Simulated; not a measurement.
**The antisite B_Ga in GaBO3 (R-3c) at charge +1**

How does the lattice of GaBO3 (R-3c) respond to B_Ga at charge +1, and which states lie at the filling edge? The model is a cell of 80 host atoms with 1 Ga taken out and 1 B put in.

Method: plane-wave PAW DFT, PBEsol; relaxation and single points of a defect supercell at fixed charge in a uniform background.

**1. Set-up**

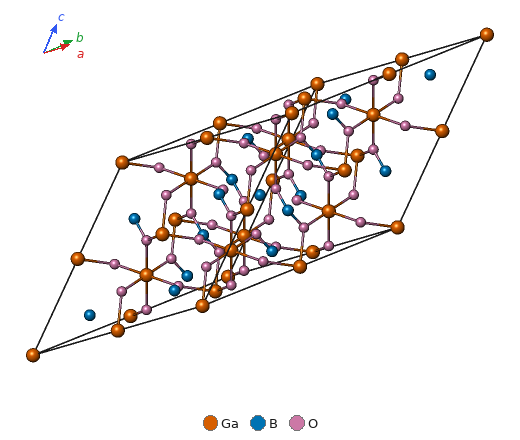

Start, viewed from a free direction; gallium orange, boron blue, oxygen pink. Bonds to atoms that aren't drawn are left out. Some periodic images of atoms are drawn too.

The cell holds 80 atoms: 15 Ga, 17 B and 48 O. Cell: a = 10.832 Å, b = 10.832 Å, c = 10.832 Å, α = 50.1°, β = 50.1°, γ = 50.1°. It derives from GaBO3 (space group R-3c). Nearest the centre at fractional (0.500, 0.500, 0.500): B72 at 0.00 Å, O46 at 1.99 Å, O38 at 1.99 Å, O59 at 1.99 Å, O70 at 1.99 Å, O15 at 1.99 Å, O27 at 1.99 Å, B63 at 2.90 Å. The cell carries charge +1.

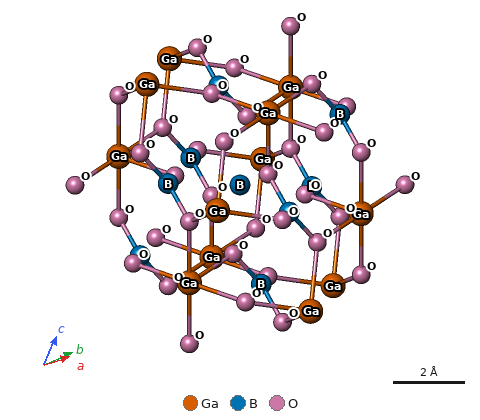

The atoms within 5 Å of the centre.

Structure file:

```xyz
80
Lattice="4.5849 2.6471 9.4498 -4.5849 2.6471 9.4498 0.0000 -5.2942 9.4498" Properties=species:S:1:pos:R:3 pbc="T T T"
Ga    0.0000    0.0000    7.0874
Ga    0.0000    0.0000    0.0000
B     0.0000    0.0000    3.5437
B     0.0000    0.0000   10.6311
O     0.9120    1.3235    8.2686
O    -1.6022    0.1281    8.2686
O     0.6902   -1.4516    8.2686
O     1.6022   -0.1281    5.9062
O    -0.6902    1.4516    5.9062
O    -0.9120   -1.3235    5.9062
Ga    0.0000   -2.6471   11.8123
Ga    0.0000   -2.6471    4.7249
B     0.0000   -2.6471    8.2686
B     0.0000   -2.6471   15.3560
O     0.9120   -1.3235   12.9935
O    -1.6022   -2.5190   12.9935
O     0.6902   -4.0987   12.9935
O     1.6022   -2.7752   10.6311
O    -0.6902   -1.1955   10.6311
O    -0.9120   -3.9706   10.6311
Ga   -2.2925    1.3235   11.8123
Ga   -2.2925    1.3235    4.7249
B    -2.2925    1.3235    8.2686
B    -2.2925    1.3235   15.3560
O    -1.3804    2.6471   12.9935
O    -3.8947    1.4516   12.9935
O    -1.6022   -0.1281   12.9935
O    -0.6902    1.1955   10.6311
O    -2.9827    2.7752   10.6311
O    -3.2045    0.0000   10.6311
Ga   -2.2925   -1.3235   16.5372
Ga   -2.2925   -1.3235    9.4498
B    -2.2925   -1.3235   12.9935
B    -2.2925   -1.3235   20.0809
O    -1.3804    0.0000   17.7185
O    -3.8947   -1.1955   17.7185
O    -1.6022   -2.7752   17.7185
O    -0.6902   -1.4516   15.3560
O    -2.9827    0.1281   15.3560
O    -3.2045   -2.6471   15.3560
Ga    2.2925    1.3235   11.8123
Ga    2.2925    1.3235    4.7249
B     2.2925    1.3235    8.2686
B     2.2925    1.3235   15.3560
O     3.2045    2.6471   12.9935
O     0.6902    1.4516   12.9935
O     2.9827   -0.1281   12.9935
O     3.8947    1.1955   10.6311
O     1.6022    2.7752   10.6311
O     1.3804    0.0000   10.6311
Ga    2.2925   -1.3235   16.5372
Ga    2.2925   -1.3235    9.4498
B     2.2925   -1.3235   12.9935
B     2.2925   -1.3235   20.0809
O     3.2045    0.0000   17.7185
O     0.6902   -1.1955   17.7185
O     2.9827   -2.7752   17.7185
O     3.8947   -1.4516   15.3560
O     1.6022    0.1281   15.3560
O     1.3804   -2.6471   15.3560
Ga    0.0000    2.6471   16.5372
Ga    0.0000    2.6471    9.4498
B     0.0000    2.6471   12.9935
B     0.0000    2.6471   20.0809
O     0.9120    3.9706   17.7185
O    -1.6022    2.7752   17.7185
O     0.6902    1.1955   17.7185
O     1.6022    2.5190   15.3560
O    -0.6902    4.0987   15.3560
O    -0.9120    1.3235   15.3560
Ga    0.0000    0.0000   21.2622
B     0.0000    0.0000   14.1748
B     0.0000    0.0000   17.7185
B     0.0000    0.0000   24.8058
O     0.9120    1.3235   22.4434
O    -1.6022    0.1281   22.4434
O     0.6902   -1.4516   22.4434
O     1.6022   -0.1281   20.0809
O    -0.6902    1.4516   20.0809
O    -0.9120   -1.3235   20.0809
```

Known beforehand: the electronic dielectric constant, (3.90, 3.90, 3.48), and the static one, (10.39, 10.39, 11.08), from a response run on this crystal (DFPT, PBEsol) at that run's own cell.

The cell's shortest repeat is 9.2 Å.

The total moment is held at 1 μB.

**2. Geometry, PBEsol**

Each atom starts 0.05 Å or so off its site in a random direction: a symmetric start keeps its symmetry, and would miss off-centre moves and Jahn–Teller distortions. Forces are taken at one point at (¼, ¼, ¼). The cell holds 1 electron fewer than the neutral one, with a uniform background that keeps it neutral on the whole. The electron count is odd, so at least one spin is unpaired; this run locks the moment at 1 μB.

Input file qp1_M1.relax/input.yaml:

```yaml
crystal:
  lattice:
    - [2.29245231, 1.32354796, 4.72492267]
    - [-2.29245231, 1.32354796, 4.72492267]
    - [0.0, -2.64709591, 4.72492267]
  atoms:
    - { symbol: Ga, position: [0.5, 0.5, 0.5] }
    - { symbol: Ga, position: [0.0, 0.0, 0.0] }
    - { symbol: B, position: [0.25, 0.25, 0.25] }
    - { symbol: B, position: [0.75, 0.75, 0.75] }
    - { symbol: O, position: [0.94892307, 0.55107693, 0.25] }
    - { symbol: O, position: [0.25, 0.94892307, 0.55107693] }
    - { symbol: O, position: [0.55107693, 0.25, 0.94892307] }
    - { symbol: O, position: [0.75, 0.05107693, 0.44892307] }
    - { symbol: O, position: [0.44892307, 0.75, 0.05107693] }
    - { symbol: O, position: [0.05107693, 0.44892307, 0.75] }
  supercell: [2, 2, 2]
  defects: [{ substitution: { at: 71, symbol: B } }]
total_charge: 1
basis:
  ecutwfc: 420
  xc_grid: 2
hamiltonian:
  xc: pbesol
kpoints:
  mp_grid: { grid: [1, 1, 1], shift: [0.25, 0.25, 0.25] }
magnetization:
  spin_polarized: true
  initial_magnetization: 1
  spin_locking: { lock_magnetization: hard }
scf:
  occupations: { method: fixed }
  max_iter: 80
output:
  forces: true
  charged_corrections: { epsilon: [3.9, 3.9, 3.48], static_epsilon: [10.39, 10.39, 11.08] }
relax:
  f_tol: 0.02
  max_steps: 80
  random_displacement: { amplitude: 0.05, seed: 8427 }
checkpoint:
  write: "../qp1_M1.relax.run"
  compress: false
  write_wavefunctions: true
  write_every: 100000
```

Started as:

```bash
$ dft run input.yaml --threads 4 --pin off --max-ram 7536MiB --backend cpu --events-out ev --progress --plain --runs-dir out
```

Numbers of over 12 decimals in the logs are rounded to 6 here.

What it wrote:

```text
[... repeated set-up lines and file paths are left out, and long positions are rounded to six places ...]
Engine: dft, aarch64-unknown-linux-gnu
Pseudopotentials: kind: paw
Pseudopotential: Ga, paw, valence charge 13, recommended cutoff 420 eV (normal), Ga.paw
Pseudopotential: B, paw, valence charge 3, recommended cutoff 420 eV (normal), B.paw
Pseudopotential: O, paw, valence charge 6, recommended cutoff 420 eV (normal), O.paw
Functional definition: PBEsol
  exchange = pbesol_x
  correlation = pbesol_c
Crystal: 80 atoms, lattice volume = 688.139 Å³
Basis set: ecut = 420 eV, 13447 PW (Γ), exchange–correlation on 150×150×150 points (8 copies of the dense FFT grid, shifted against one another)
Bands: 347, of which v1, the nominal top of the filled ones, is band 267 counted from 1 (266 counted from 0)
Symmetry: 1 space group operations
k-points: 1
Non-local potential: Ga, projectors of the file, l = 0: 2, l = 1: 2, l = 2: 3, l = 3: 1
Non-local potential: B, projectors of the file, l = 0: 2, l = 1: 2, l = 2: 1
Non-local potential: O, projectors of the file, l = 0: 2, l = 1: 2, l = 2: 1
PAW form: soft (Blöchl's): semilocal exchange-correlation on the pseudo side does not see the compensation charge
PAW frozen core: Ga, regenerated for the run's functional, and the local potential with it (the file was generated under x = pbe(κ = 0.804, μ = 0.219515), c = pbe(β = 0.066725))
PAW frozen core: B, regenerated for the run's functional, and the local potential with it (the file was generated under x = pbe(κ = 0.804, μ = 0.219515), c = pbe(β = 0.066725))
PAW frozen core: O, regenerated for the run's functional, and the local potential with it (the file was generated under x = pbe(κ = 0.804, μ = 0.219515), c = pbe(β = 0.066725))
PAW one-centre angular grid: Ga, 590 points (default); XC on 64 Gauss nodes
PAW one-centre angular grid: B, 110 points (default); XC on 64 Gauss nodes
PAW one-centre angular grid: O, 110 points (default); XC on 64 Gauss nodes
Initial density: superposition of atomic densities (chi_scale 0.1, normalization cell, long waves kept (reshape's long-wave potential 0.38 eV rms))
Starting moments: Σ|m| = 1 μB on 80 of 80 sites
Initial wavefunctions: pseudopotential atomic-orbital guess
Functional: x = pbesol(κ = 0.804, μ = 0.123457), c = pbesol(β = 0.046)
SCF iter   1: F=—  HF=-85745.560720 eV  |F-HF|=—  |Δ(HF+E_count)|=         —  Δρ=6.84e-2 (↑6.59e-2 ↓6.84e-2)  dr2=8.04e1  dr2_m=3.99e-1  M=1.000 μB ∫|m|=1.035 μB  β_m=0.30  ethr=3.10e-3  ⟨swp⟩=5.0  Hψ=1926  notcnv=0  defer=156
preconditioner: auto → Resta (q_TF=auto, 2.615 Å⁻¹)  ε∞=3.9  [insulator: Δε(μ)=0.047 eV  Ē_g=19.309 eV  n_scr=210 (ndim 8)  ℏωp=32.7 eV  f_vac=0.000  ε∞_Penn≈3.9]
spin=Collinear: Resta preconditioning applied to the charge; magnetization (m = ρ↑ − ρ↓) channel mixes plain (no charge-response kernel on spin).
SCF iter   2: F=—  HF=-85727.949303 eV  |F-HF|=—  |Δ(HF+E_count)|=    1.76e1  Δρ=4.37e-2 (↑4.19e-2 ↓4.37e-2)  dr2=3.16e1  dr2_m=1.60e-1  M=1.000 μB ∫|m|=1.045 μB  β_m=0.50  ethr=3.10e-3  ⟨swp⟩=2.0  Hψ=1158  notcnv=0  defer=152
SCF iter   3: F=—  HF=-85719.618268 eV  |F-HF|=—  |Δ(HF+E_count)|=    8.33e0  Δρ=3.49e-2 (↑1.76e-2 ↓3.49e-2)  dr2=1.77e1  dr2_m=8.52e-1  M=1.000 μB ∫|m|=1.145 μB  β_m=0.44  ethr=3.10e-3  ⟨swp⟩=4.0  Hψ=1078  notcnv=0  defer=156
SCF iter   4: F=—  HF=-85716.889289 eV  |F-HF|=—  |Δ(HF+E_count)|=    2.73e0  Δρ=1.75e-2 (↑7.36e-3 ↓1.75e-2)  dr2=3.63e0  dr2_m=3.70e-1  M=1.000 μB ∫|m|=1.154 μB  β_m=0.52  ethr=3.10e-3  ⟨swp⟩=2.5  Hψ=856  notcnv=0  defer=156
SCF iter   5: F=—  HF=-85716.775011 eV  |F-HF|=—  |Δ(HF+E_count)|=   1.14e-1  Δρ=1.56e-2 (↑6.06e-3 ↓1.56e-2)  dr2=3.30e0  dr2_m=2.64e-1  M=1.000 μB ∫|m|=1.138 μB  β_m=0.45  ethr=6.81e-4  ⟨swp⟩=2.5  Hψ=1136  notcnv=0  defer=157
SCF iter   6: F=—  HF=-85716.542607 eV  |F-HF|=—  |Δ(HF+E_count)|=   2.32e-1  Δρ=1.08e-2 (↑3.34e-3 ↓1.08e-2)  dr2=1.23e0  dr2_m=1.52e-1  M=1.000 μB ∫|m|=1.136 μB  β_m=0.42  ethr=6.18e-4  ⟨swp⟩=2.0  Hψ=669  notcnv=0  defer=157
SCF iter   7: F=—  HF=-85716.449633 eV  |F-HF|=—  |Δ(HF+E_count)|=   9.30e-2  Δρ=4.45e-3 (↑2.10e-3 ↓4.45e-3)  dr2=2.48e-1  dr2_m=2.57e-2  M=1.000 μB ∫|m|=1.118 μB  β_m=0.48  ethr=2.30e-4  ⟨swp⟩=2.0  Hψ=867  notcnv=0  defer=157
SCF iter   8: F=—  HF=-85716.473101 eV  |F-HF|=—  |Δ(HF+E_count)|=   2.35e-2  Δρ=6.37e-3 (↑1.22e-3 ↓6.37e-3)  dr2=3.87e-1  dr2_m=6.01e-2  M=1.000 μB ∫|m|=1.129 μB  β_m=0.43  ethr=4.66e-5  ⟨swp⟩=2.0  Hψ=760  notcnv=0  defer=157
SCF iter   9: F=—  HF=-85716.463077 eV  |F-HF|=—  |Δ(HF+E_count)|=   1.00e-2  Δρ=3.00e-3 (↑7.01e-4 ↓3.00e-3)  dr2=8.41e-2  dr2_m=1.30e-2  M=1.000 μB ∫|m|=1.126 μB  β_m=0.50  ethr=4.66e-5  ⟨swp⟩=2.0  Hψ=546  notcnv=0  defer=157
SCF iter  10: F=—  HF=-85716.464582 eV  |F-HF|=—  |Δ(HF+E_count)|=   1.51e-3  Δρ=2.80e-3 (↑5.41e-4 ↓2.80e-3)  dr2=7.42e-2  dr2_m=1.09e-2  M=1.000 μB ∫|m|=1.128 μB  β_m=0.40  ethr=1.58e-5  ⟨swp⟩=2.0  Hψ=726  notcnv=0  defer=157
SCF iter  11: F=—  HF=-85716.462141 eV  |F-HF|=—  |Δ(HF+E_count)|=   2.44e-3  Δρ=1.28e-3 (↑3.10e-4 ↓1.28e-3)  dr2=1.66e-2  dr2_m=2.30e-3  M=1.000 μB ∫|m|=1.129 μB  β_m=0.47  ethr=1.39e-5  ⟨swp⟩=2.0  Hψ=545  notcnv=0  defer=157
SCF iter  12: F=—  HF=-85716.461501 eV  |F-HF|=—  |Δ(HF+E_count)|=   6.41e-4  Δρ=7.68e-4 (↑1.57e-4 ↓7.68e-4)  dr2=6.23e-3  dr2_m=8.63e-4  M=1.000 μB ∫|m|=1.128 μB  β_m=0.45  ethr=3.12e-6  ⟨swp⟩=1.5  Hψ=628  notcnv=0  defer=157
SCF iter  13: F=—  HF=-85716.462459 eV  |F-HF|=—  |Δ(HF+E_count)|=   9.59e-4  Δρ=3.30e-4 (↑1.15e-4 ↓3.30e-4)  dr2=1.22e-3  dr2_m=1.49e-4  M=1.000 μB ∫|m|=1.130 μB  β_m=0.40  ethr=1.17e-6  ⟨swp⟩=2.0  Hψ=584  notcnv=0  defer=154
SCF iter  14: F=—  HF=-85716.462408 eV  |F-HF|=—  |Δ(HF+E_count)|=   5.14e-5  Δρ=2.89e-4 (↑5.16e-5 ↓2.89e-4)  dr2=7.07e-4  dr2_m=1.38e-4  M=1.000 μB ∫|m|=1.130 μB  β_m=0.42  ethr=2.29e-7  ⟨swp⟩=1.5  Hψ=584  notcnv=0  defer=154
SCF iter  15: F=—  HF=-85716.462440 eV  |F-HF|=—  |Δ(HF+E_count)|=   3.18e-5  Δρ=4.82e-4 (↑3.56e-5 ↓4.82e-4)  dr2=2.10e-3  dr2_m=3.46e-4  M=1.000 μB ∫|m|=1.130 μB  β_m=0.30  ethr=1.33e-7  ⟨swp⟩=1.5  Hψ=543  notcnv=0  defer=154  recentre
SCF iter  16: F=—  HF=-85716.462412 eV  |F-HF|=—  |Δ(HF+E_count)|=   2.84e-5  Δρ=1.50e-4 (↑1.87e-5 ↓1.50e-4)  dr2=1.99e-4  dr2_m=3.62e-5  M=1.000 μB ∫|m|=1.130 μB  β_m=0.31  ethr=1.33e-7  ⟨swp⟩=1.0  Hψ=542  notcnv=0  defer=154
SCF iter  17: F=—  HF=-85716.462411 eV  |F-HF|=—  |Δ(HF+E_count)|=   2.58e-7  Δρ=3.12e-5 (↑9.59e-6 ↓3.12e-5)  dr2=8.17e-6  dr2_m=1.33e-6  M=1.000 μB ∫|m|=1.130 μB  β_m=0.32  ethr=1.88e-9  ⟨swp⟩=2.0  Hψ=1694  notcnv=0
[...]
SCF iter  12: F=—  HF=-85722.372646 eV  |F-HF|=—  |Δ(HF+E_count)|=   3.66e-6  Δρ=2.29e-4 (↑3.70e-6 ↓2.29e-4)  dr2=4.76e-4  dr2_m=8.34e-5  M=1.000 μB ∫|m|=1.097 μB  β_m=0.64  ethr=3.91e-7  ⟨swp⟩=1.0  Hψ=546  notcnv=0  defer=148
SCF iter  13: F=—  HF=-85722.372649 eV  |F-HF|=—  |Δ(HF+E_count)|=   3.93e-6  Δρ=7.39e-5 (↑1.36e-6 ↓7.39e-5)  dr2=5.00e-5  dr2_m=8.61e-6  M=1.000 μB ∫|m|=1.097 μB  β_m=0.82  ethr=8.93e-8  ⟨swp⟩=1.0  Hψ=546  notcnv=0  defer=148
SCF iter  14: F=—  HF=-85722.373748 eV  |F-HF|=—  |Δ(HF+E_count)|=   1.10e-3  Δρ=8.59e-5 (↑1.27e-6 ↓8.59e-5)  dr2=6.70e-5  dr2_m=1.16e-5  M=1.000 μB ∫|m|=1.097 μB  β_m=0.48  ethr=9.39e-9  ⟨swp⟩=1.0  Hψ=617  notcnv=0  defer=148
SCF iter  15: F=—  HF=-85722.373748 eV  |F-HF|=—  |Δ(HF+E_count)|=   1.39e-7  Δρ=4.06e-5 (↑5.43e-7 ↓4.06e-5)  dr2=1.50e-5  dr2_m=2.57e-6  M=1.000 μB ∫|m|=1.097 μB  β_m=0.74  ethr=9.39e-9  ⟨swp⟩=1.0  Hψ=546  notcnv=0  defer=148
SCF iter  16: F=—  HF=-85722.373748 eV  |F-HF|=—  |Δ(HF+E_count)|=   3.76e-8  Δρ=8.14e-6 (↑2.51e-7 ↓8.14e-6)  dr2=5.94e-7  dr2_m=1.05e-7  M=1.000 μB ∫|m|=1.097 μB  β_m=0.58  ethr=2.81e-9  ⟨swp⟩=1.0  Hψ=546  notcnv=0  defer=148
iter 17 did not close the SCF: its close was put off for a magnetic moment that had not settled (scf_convergence_deferred on its scf_iter line)
SCF iter  17: F=-85722.373748 eV  HF=-85722.373748 eV  |F-HF|=1.54e-8  |Δ(HF+E_count)|=   2.88e-9  Δρ=1.42e-6 (↑1.05e-7 ↓1.42e-6)  dr2=1.84e-8  dr2_m=3.15e-9  M=1.000 μB ∫|m|=1.097 μB  β_m=0.65  ethr=1.88e-11  ⟨swp⟩=1.0  Hψ=1248  notcnv=0
SCF iter  18: F=—  HF=-85722.373748 eV  |F-HF|=—  |Δ(HF+E_count)|=   4.51e-9  Δρ=1.42e-5 (↑8.70e-8 ↓1.42e-5)  dr2=1.83e-6  dr2_m=3.17e-7  M=1.000 μB ∫|m|=1.097 μB  β_m=0.34  ethr=3.46e-12  ⟨swp⟩=1.0  Hψ=546  notcnv=0  defer=148  recentre
iter 19 did not close the SCF: its close was put off for a magnetic moment that had not settled (scf_convergence_deferred on its scf_iter line)
SCF iter  19: F=-85722.373748 eV  HF=-85722.373748 eV  |F-HF|=4.79e-8  |Δ(HF+E_count)|=   4.55e-9  Δρ=2.51e-6 (↑4.47e-8 ↓2.51e-6)  dr2=5.72e-8  dr2_m=9.93e-9  M=1.000 μB ∫|m|=1.097 μB  β_m=0.17  ethr=3.46e-12  ⟨swp⟩=1.0  Hψ=1248  notcnv=0
SCF iter  20: F=-85722.373748 eV  HF=-85722.373748 eV  |F-HF|=0.00e0  |Δ(HF+E_count)|=  1.31e-10  Δρ=5.42e-8 (↑2.44e-8 ↓5.42e-8)  dr2=3.10e-11  dr2_m=4.11e-12  M=1.000 μB ∫|m|=1.097 μB  ethr=3.46e-12  ⟨swp⟩=1.0  Hψ=1248  notcnv=0
SCF 12 converged in 20 iterations: F = -85722.373748 eV  dr2 = 3.10e-11
relax step  12: F+E_penalty+E_count = -85722.37374763 eV  Δ(F+E_penalty+E_count) = -3.071e-4 eV  max|allowed force component| = 1.398e-2 eV/Å  Δτ_max = 0.0041 Å  (20 SCF iters, accepted)
NSCF: frozen V_eff on 1 k-points
the band table was solved once a step of the walk had ended and its energy, with any forces and stress, was formed, with the checks that follow a solve (2908 applications of the Hamiltonian). They found nothing against the state; [...]
SCF converged after 20 iterations
Stability checked in part: among states of this total moment the steps that led to this state did not find it unstable. No probe was made; neither looks for a lower state of another moment (fixed_total_moment; see scf.lower_state_search)
Magnetization: 1.0000 μB (267.0000 up, 266.0000 down)
Absolute magnetization: 1.0987 μB (∫|ρ↑−ρ↓|, with the PAW one-centre terms)
Spin contamination: 0.0016 ħ² per cell (⟨S²⟩ above its minimum at these occupations)
Per-site moments (μB) at R_I (Å): [(-2.722205352683059e-5, 0.818523), (5.099398479813103e-5, 0.813257), (-2.079947799514286e-5, 0.569632), [... 77 left out ...]
Free energy (F): -85722.373748 eV
Harris-Foulkes:  -85722.373748 eV  (|F-HF|=0.00e0)
Internal energy: -85722.373748 eV  (E = F + TS)
E sigma→0 (E₀):  -85722.373748 eV
Fermi energy:    7.778429 (↑ 7.411891, ↓ 7.778429) eV
--- Per-component energies (eV) ---
  E_band       = -664.656768
  E_kinetic    = 11016.485704
  E_local      = -43470.615145  (includes V_loc(G=0)·N_el)
  E_nonlocal   = 9065.214036
  E_hartree    = 18461.656089
  E_xc         = -5012.504676
  E_vxc        = -5942.569347  (∫ρ·V_xc dr)
  E_paw        = -38040.697473  (= ΣΔE_a)
  E_vpaw       = -8256.603364  (= ΣTr[D̂ρ^β])
  E_aug_tail   = 0.118998  (compensation charges beyond the density's cutoff)
  E_ewald      = -37756.919853
  E_core_change = 14.888573  (= ΣΔE_core)
  E_smearing   = -0.000000  (= −TS)
  E_closure    = 0.000000  (closes the sum)
  E_deformation_potential = 16.837601  (in the stress; not in F)
  Σ components = -85722.373748   (vs F -85722.373748, Δ=0.00e0)
--- Forces (eV/Å), atoms counted from 1 ---
  atom   1  Ga    -0.00124440     0.00125200    -0.00034793
  atom   2  Ga    -0.00108838    -0.00245576     0.00087342
  [... 12 atoms left out ...]
  atom  15  O     -0.00128562    -0.00301333    -0.00101248
  [... 11 atoms left out ...]
  atom  27  O     -0.00010554    -0.00111684     0.00171467
  [... 5 atoms left out ...]
  atom  33  B     -0.00114648     0.00326347    -0.00068853
  [... 4 atoms left out ...]
  atom  38  O      0.00069808     0.00221713     0.00022773
  [... 5 atoms left out ...]
  atom  44  B      0.00168934     0.00577156    -0.00200898
  [... 1 atom left out ...]
  atom  46  O     -0.00351052    -0.00052599    -0.00090233
  [... 12 atoms left out ...]
  atom  59  O     -0.00271905    -0.00129014     0.00053588
  [... 3 atoms left out ...]
  atom  63  B      0.01397532    -0.00266036    -0.00079518
  [... 6 atoms left out ...]
  atom  70  O     -0.00021543    -0.00169281    -0.00189899
  [... 1 atom left out ...]
  atom  72  B      0.00179291     0.00040456    -0.00359599
  [... 8 atoms left out ...]
  max |Σ_I F_I| component: 4.87e-6 eV/Å
--- Charged-cell corrections in eV (Makov–Payne, q = +1.000 e, ε = [10.390, 10.390, 11.080]) ---
  F (periodic)     = -85722.373748  (uncorrected; the corrections below are reported, never added to it)
  E_corr1          = +0.220341  (monopole, q²α_M/2ε̄L, of the cell on which ε is isotropic)
  F Makov-Payne    = -85722.153407  (F + E_corr1; no measured alignment; for a localised charge, not one spread in a band: unchecked)
  no potential alignment in this run, which stands beside a crystal: run the host's input off dft write-host-input, and read the two finished runs by dft place-levels (neither reads a slab, a wire or a sheet, whose cell leaves a vacuum)
--- Band table (eV) ---
  k-point 0 ↑: bands = ["-13.2544", "-12.3850", "-12.2149", "-12.2136", [... 339 left out ...] "20.1710", "20.2045", "20.3292", "20.3739"]
  k-point 0 ↓: bands = ["-13.2524", "-12.3750", "-12.2124", "-12.2111", [... 339 left out ...] "20.1794", "20.2189", "20.3402", "20.3800"]
--- Relaxed structure (12 steps of the walk, 11 accepted, 0 SCFs on fresh bases) ---
  F+E_penalty+E_count = -85722.37374763 eV   max|allowed force component| = 1.398e-2 eV/Å
  atoms:
    - { symbol: Ga, position: [0.249475, 0.247849, 0.248579] }
    - { symbol: Ga, position: [0.003077, 0.001389, 0.002053] }
    [... 12 atoms left out ...]
    - { symbol: O, position: [0.469638, 0.264376, 0.628324] }
    [... 11 atoms left out ...]
    - { symbol: O, position: [0.266037, 0.627712, 0.468560] }
    [... 5 atoms left out ...]
    - { symbol: B, position: [0.124850, 0.624522, 0.620989] }
    [... 4 atoms left out ...]
    - { symbol: O, position: [0.398932, 0.521907, 0.701784] }
    [... 5 atoms left out ...]
    - { symbol: B, position: [0.864445, 0.385526, 0.369447] }
    [... 1 atom left out ...]
    - { symbol: O, position: [0.629413, 0.467905, 0.265072] }
    [... 12 atoms left out ...]
    - { symbol: O, position: [0.702698, 0.397334, 0.522573] }
    [... 3 atoms left out ...]
    - { symbol: B, position: [0.626032, 0.620457, 0.123904] }
    [... 6 atoms left out ...]
    - { symbol: O, position: [0.523518, 0.701104, 0.398013] }
    [... 1 atom left out ...]
    - { symbol: B, position: [0.537227, 0.535633, 0.536304] }
    [... 8 atoms left out ...]
```

Elapsed: 7.6 min, on 4 threads of Arm Neoverse V2, shared host; peak memory 3 GiB.

(Continued in part 2 of 2.)

[Logs are printed without paths, hosts, clocks, repeated set-up lines and the standing remarks that a program may print on its own settings, such as how far it seeks lower states.]

[Hosts, paths, dates, database ids (printed as entryN), source tags and the programs' standing remarks are cut or masked in the printed files.]

[A defect's name tells the site on which it was built; relaxed atoms can leave that site.]

[For some hosts the program warned that the k-mesh of the response run may be too coarse for force constants and the static dielectric constant; such warnings are not shown here.]
